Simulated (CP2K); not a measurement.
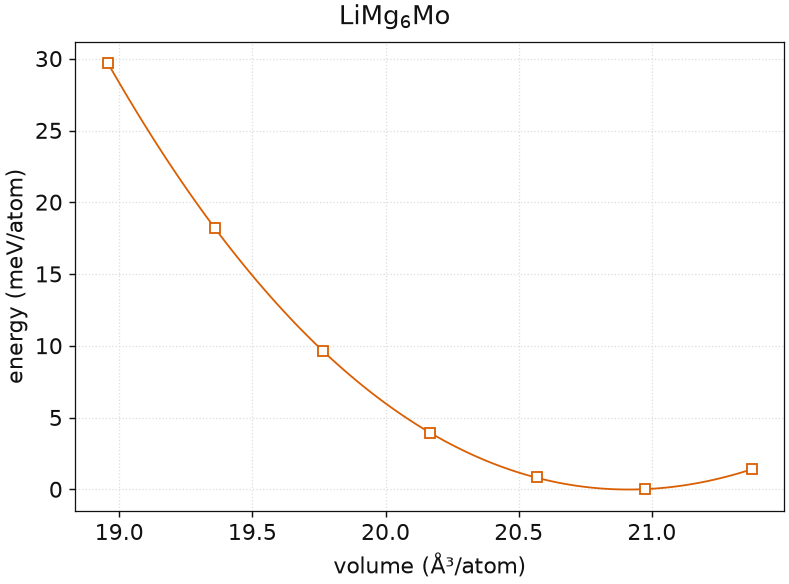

The plot gives the computed energy against volume for LiMg₆Mo, space group P1 (No. 1).

Cell as given: a = 4.237 Å, b = 6.139 Å, c = 6.212 Å, α = 87.01°, β = 89.64°, γ = 90.20°; 8 atoms.

Computed with CP2K 2026.2: DFT in Gaussian orbitals with a plane-wave density, no spin polarisation; energies at scaled volumes of the given cell, shape and fractions fixed, counted from the fit's minimum, third-order Birch-Murnaghan fit. Level: BLYP.

k mesh 6×5×5; occupations Methfessel–Paxton; smearing width 0.1 eV; potentials GTH BLYP with UZH TZVP basis; density cutoff 19050 eV; program settings ngrids 5, basis sets Mo TZVP-MOLOPT-PBE-GTH-q14, basis sets Mg TZVP-MOLOPT-PBE-GTH-q10, basis sets Li TZVP-MOLOPT-PBE-GTH-q3, cutoff ry 1400 Ry.

**How stiff is the solid, and where is its volume at rest?**

A third-order Birch–Murnaghan fit gives V0 = 20.91 Å³/atom, B0 = 45.4 GPa and B′ = 3.2.

Note: shape and atomic fractions are frozen while scaling, which makes layered, chain and framework solids too stiff.

The BLYP equation of state behind this (8 atoms in its input) took 16 min of wall time on one thread of Arm Neoverse V1. The host was shared with other jobs, which can slow a run.
